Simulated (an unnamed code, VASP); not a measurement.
**SnS: VASP beside the unnamed code**

Wanted: the spread between two codes on one cell, functional and k mesh. The cell comes out of the VASP series on this material, whose earlier steps may have relaxed, scaled or displaced it; both programs get it as it stands.

Program: the unnamed code. Level of theory: plane waves, with VASP 6.6.1 beside it; relaxation of cell and atoms at PBEsol with D4. Results are calculated unless marked as measured.

**1. The structure**

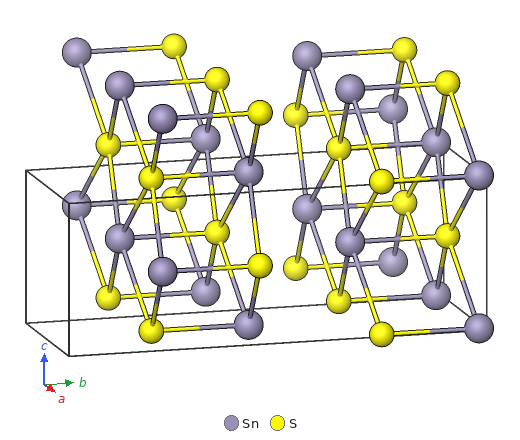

Start, viewed slightly off an axis; tin purple, sulfur yellow. 2×1×2 cells are drawn. This picture shows the conventional cell, with its axes. Some periodic images of atoms are drawn too.

**2. VASP: relaxation of cell and atoms, PBEsol with D4**

The relaxed volume is the usual yardstick between codes: its relative difference is about their pressure difference at one cell divided by the bulk modulus.

Lines of VASP's logs that name or quote its potential files are left out.

Input file INCAR:

```
SYSTEM = SnS
PREC = Accurate
ENCUT = 450
EDIFF = 1E-06
NELM = 100
ISMEAR = 0
SIGMA = 0.03
LREAL = .FALSE.
ALGO = Normal
GGA = PS
IVDW = 13
NBANDS = 26
LORBIT = 11
LWAVE = .FALSE.
LCHARG = .FALSE.
KPAR = 4
IBRION = 2
NSW = 50
ISIF = 3
EDIFFG = -0.004
```

Input file POSCAR:

```
SnS
1.0
    2.0044598789     -5.5529722643      0.0000000000
    2.0044598789      5.5529722643      0.0000000000
    0.0000000000      0.0000000000      4.0057682783
Sn S
2 2
Direct
    0.1215359101      0.8784640899      0.7500000000
    0.8784640899      0.1215359101      0.2500000000
    0.3543128390      0.6456871610      0.7500000000
    0.6456871610      0.3543128390      0.2500000000
```

Input file KPOINTS:

```
Automatic mesh
0
Gamma
6 6 6
0 0 0
```

PAW data sets: Sn_d and S (PBE family, release 64).

On the command line:

```sh
mpirun -np 4 vasp_std
```

Numbers of over 12 decimals in the logs are rounded to 6 here.

Log:

```text
[banner, memory and clock lines left out]
running    4 mpi-ranks, on    1 nodes
 distrk:  each k-point on    1 cores,    4 groups
 distr:  one band on    1 cores,    1 groups

 POSCAR found type information on POSCAR SnS
 POSCAR found :  2 types and       4 ions
|                                                                             |
|               ----> ADVICE to this user running VASP <----                  |
|                                                                             |
|     You enforced a specific xc type in the INCAR file but a different       |
|     [... a line on the potential file left out ...]
|     I HOPE YOU KNOW WHAT YOU ARE DOING!                                     |
|                                                                             |

 LDA part: xc-table for (Slater+PW92), standard interpolation
 POSCAR, INCAR and KPOINTS ok, starting setup
 FFT: planning ... GRIDC
 FFT: planning ... GRID_SOFT
 FFT: planning ... GRID
 WAVECAR not read
 entering main loop
       N       E                     dE             d eps       ncg     rms          rms(c)
DAV:   1     0.345336702245E+03    0.34534E+03   -0.18361E+04  2732   0.195E+03
DAV:   2     0.272556382483E+02   -0.31808E+03   -0.31161E+03  2776   0.467E+02
DAV:   3    -0.175971260598E+02   -0.44853E+02   -0.44017E+02  3356   0.158E+02
DAV:   4    -0.196109268172E+02   -0.20138E+01   -0.20064E+01  3188   0.348E+01
DAV:   5    -0.196650462956E+02   -0.54119E-01   -0.54084E-01  3676   0.608E+00    0.840E+00
DAV:   6    -0.191534201837E+02    0.51163E+00   -0.12839E+00  3654   0.762E+00    0.555E+00
DAV:   7    -0.191419975916E+02    0.11423E-01   -0.31373E-01  3612   0.288E+00    0.214E+00
DAV:   8    -0.191380661503E+02    0.39314E-02   -0.38643E-02  3596   0.144E+00    0.282E-01
DAV:   9    -0.191376865897E+02    0.37956E-03   -0.48204E-03  3392   0.495E-01    0.868E-02
DAV:  10    -0.191377093129E+02   -0.22723E-04   -0.40406E-04  3066   0.131E-01    0.513E-02
DAV:  11    -0.191377183975E+02   -0.90846E-05   -0.73864E-05  4012   0.635E-02    0.149E-02
DAV:  12    -0.191377182101E+02    0.18743E-06   -0.70186E-06  2768   0.172E-02
   1 F= -.20055990E+02 E0= -.20055990E+02  d E =-.200560E+02
 curvature:   0.00 expect dE= 0.000E+00 dE for cont linesearch  0.000E+00
 trial: gam= 0.00000 g(F)=  0.346E-06 g(S)=  0.334E-04 ort = 0.000E+00 (trialstep = 0.100E+01)
 search vector abs. value=  0.337E-04
 bond charge predicted
       N       E                     dE             d eps       ncg     rms          rms(c)
DAV:   1    -0.191389908805E+02   -0.12725E-02   -0.86583E-03  3402   0.121E+00    0.115E-01
DAV:   2    -0.191386986815E+02    0.29220E-03   -0.62932E-04  3330   0.317E-01    0.486E-02
DAV:   3    -0.191386291000E+02    0.69582E-04   -0.22663E-04  3534   0.189E-01    0.118E-02
DAV:   4    -0.191386242536E+02    0.48464E-05   -0.14058E-05  3040   0.267E-02    0.487E-03
DAV:   5    -0.191386227228E+02    0.15307E-05   -0.68355E-07  1500   0.776E-03    0.200E-03
DAV:   6    -0.191386221658E+02    0.55708E-06   -0.36822E-07  1424   0.682E-03
   2 F= -.20055989E+02 E0= -.20055989E+02  d E =0.119081E-05
 trial-energy change:    0.000001  1 .order   -0.000008   -0.000034    0.000019
 step:   0.4033(harm=  0.6440)  dis= 0.00003  next Energy=   -20.055996 (dE=-0.623E-05)
 bond charge predicted
       N       E                     dE             d eps       ncg     rms          rms(c)
DAV:   1    -0.191382192345E+02    0.40349E-03   -0.31163E-03  3402   0.728E-01    0.690E-02
DAV:   2    -0.191381120051E+02    0.10723E-03   -0.22587E-04  3338   0.191E-01    0.292E-02
DAV:   3    -0.191380875589E+02    0.24446E-04   -0.80736E-05  3510   0.114E-01    0.699E-03
DAV:   4    -0.191380878350E+02   -0.27609E-06   -0.49286E-06  2734   0.160E-02
   3 F= -.20055995E+02 E0= -.20055994E+02  d E =-.446492E-05
 curvature:  -0.17 expect dE=-0.702E-06 dE for cont linesearch -0.627E-06
 trial: gam=-0.20699 g(F)=  0.165E-08 g(S)=  0.401E-05 ort = 0.110E-04 (trialstep = 0.881E+00)
 search vector abs. value=  0.909E-06
 reached required accuracy - stopping structural energy minimisation
```

From OUTCAR (step 2):

```text
ion  position               nearest neighbor table
   1  0.122  0.878  0.750-   3 2.59   4 2.85   4 2.85   4 2.85   4 2.85   2 3.36   2 3.36
   2  0.878  0.122  0.250-   4 2.59   3 2.85   3 2.85   3 2.85   3 2.85   1 3.36   1 3.36
   3  0.354  0.646  0.750-   1 2.59   2 2.85   2 2.85   2 2.85   2 2.85
   4  0.646  0.354  0.250-   2 2.59   1 2.85   1 2.85   1 2.85   1 2.85

  LATTYP: Found a base centered orthorhombic cell.
 ALAT       =     4.0089197578
 B/A-ratio  =     2.7703085119
 C/A-ratio  =     0.9992138831

 Subroutine GETGRP returns: Found  8 space group operations
 (whereof  4 operations were pure point group operations)

The static configuration has the point symmetry C_2h.
 The point group associated with its full space group is D_2h.

 Found     52 irreducible k-points:

   k-points           NKPTS =     52   k-points in BZ     NKDIM =     52   number of bands    NBANDS=     26

   dimension x,y,z NGX =    42 NGY =   42 NGZ =   28
   dimension x,y,z NGXF=    84 NGYF=   84 NGZF=   56

   ENCUT  =  450.0 eV  33.07 Ry    5.75 a.u.  10.21 10.21  6.93*2*pi/ulx,y,z

   NELECT =      40.0000    total number of electrons

 k-points in reciprocal lattice and weights: Automatic mesh
   0.00000000  0.00000000  0.00000000       0.005
   0.16666667  0.00000000  0.00000000       0.019
   0.33333333  0.00000000  0.00000000       0.019
   0.50000000  0.00000000  0.00000000       0.009
   0.16666667  0.16666667  0.00000000       0.009
   0.33333333  0.16666667  0.00000000       0.019
   0.50000000  0.16666667  0.00000000       0.019
  -0.33333333  0.16666667  0.00000000       0.019
  -0.16666667  0.16666667  0.00000000       0.009
[...]
-0.33333333  0.33333333  0.50000000       0.009
   0.50000000  0.50000000  0.50000000       0.005

 average (electrostatic) potential at core
       1 -99.5512       2 -99.5512       3 -84.3981       4 -84.3981

 E-fermi :   7.2988

 k-point     1 :       0.0000    0.0000    0.0000
  band No.  band energies     occupation
    ...
     16       3.0736      2.00000
     17       3.5186      2.00000
     18       4.2959      2.00000
     19       4.9609      2.00000
     20       6.3770      2.00000
     21      10.4685      0.00000
     22      11.1695      0.00000
     23      11.4137      0.00000
     24      11.9829      0.00000
     25      12.7766      0.00000
    ...

 k-point     2 :       0.1667    0.0000    0.0000
  band No.  band energies     occupation
    ...
     16       3.3304      2.00000
     17       4.0389      2.00000
     18       5.0645      2.00000
     19       5.4351      2.00000
     20       6.3499      2.00000
     21       9.5470      0.00000
     22      10.9204      0.00000
     23      10.9811      0.00000
     24      11.7529      0.00000
     25      12.0128      0.00000
    ...

 k-point     3 :       0.3333    0.0000    0.0000
  band No.  band energies     occupation
    ...
     16       4.0305      2.00000
     17       4.6760      2.00000
     18       5.2228      2.00000
     19       6.1525      2.00000
     20       6.7249      2.00000
     21       8.4468      0.00000
     22       9.1730      0.00000
     23       9.8039      0.00000
     24      10.4231      0.00000
     25      11.1213      0.00000
    ...

  DFT-D4 for vdW energy calculation

  Edisp (eV):   -0.91791

  Total       0.00486     0.00820     0.01556     0.00000     0.00000     0.00000
  in kB       0.08731     0.14725     0.27938     0.00000     0.00000     0.00000
  external pressure =        0.17 kB  Pullay stress =        0.00 kB

  energy-cutoff  :      450.00
  volume of cell :       89.21
      direct lattice vectors                 reciprocal lattice vectors
     2.004737212 -5.553427479  0.000000000     0.249409248 -0.090034488  0.000000000
     2.004737212  5.553427479 -0.000000000     0.249409248  0.090034488 -0.000000000
     0.000000000  0.000000000  4.006565536     0.000000000  0.000000000  0.249590326

 POSITION                                       TOTAL-FORCE (eV/Angst)
 -----------------------------------------------------------------------------------
      2.00474      4.20358      3.00492         0.000000     -0.000020      0.000000
      2.00474     -4.20358      1.00164         0.000000      0.000020     -0.000000
      2.00474      1.61811      3.00492         0.000000      0.000129     -0.000000
      2.00474     -1.61811      1.00164         0.000000     -0.000129      0.000000
 -----------------------------------------------------------------------------------
    total drift:                                0.000000      0.000000      0.000000

  FREE ENERGIE OF THE ION-ELECTRON SYSTEM (eV)
  ---------------------------------------------------
  free  energy   TOTEN  =       -20.0559946212 eV

  energy  without entropy=      -20.0559943682  energy(sigma->0) =      -20.05599449

 reached required accuracy - stopping structural energy minimisation

 total charge
# of ion       s       p       d       tot
------------------------------------------
    1        1.345   0.742  10.021  12.108
    2        1.345   0.742  10.021  12.108
    3        1.351   2.320   0.000   3.671
    4        1.351   2.320   0.000   3.671
--------------------------------------------------
tot          5.392   6.123  20.042  31.557

[... 3 further parts left out ...]
```

CONTCAR:

```
SnS
   1.00000000000000
     2.0047372117707281   -5.5534274792820923    0.0000000000000000
     2.0047372117707281    5.5534274792820923   -0.0000000000000000
     0.0000000000000000    0.0000000000000000    4.0065655356586660
  Sn              S
     2     2
Direct
     0.1215330196077680    0.8784669803922320    0.7500000000000000
     0.8784669803922320    0.1215330196077680    0.2500000000000000
     0.3543144658382724    0.6456855341617276    0.7500000000000000
     0.6456855341617276    0.3543144658382724    0.2500000000000000
```

(Continued in part 2 of 2.)

[Lines on the potential files, build, host, timing and source positions are cut from VASP's logs without a mark.]

[Logs are printed without paths, hosts, clocks, repeated set-up lines and the standing remarks that a program may print on its own settings, such as how far it seeks lower states.]

[Hosts, paths, dates, database ids (printed as entryN), source tags and the programs' standing remarks are cut or masked in the printed files.]
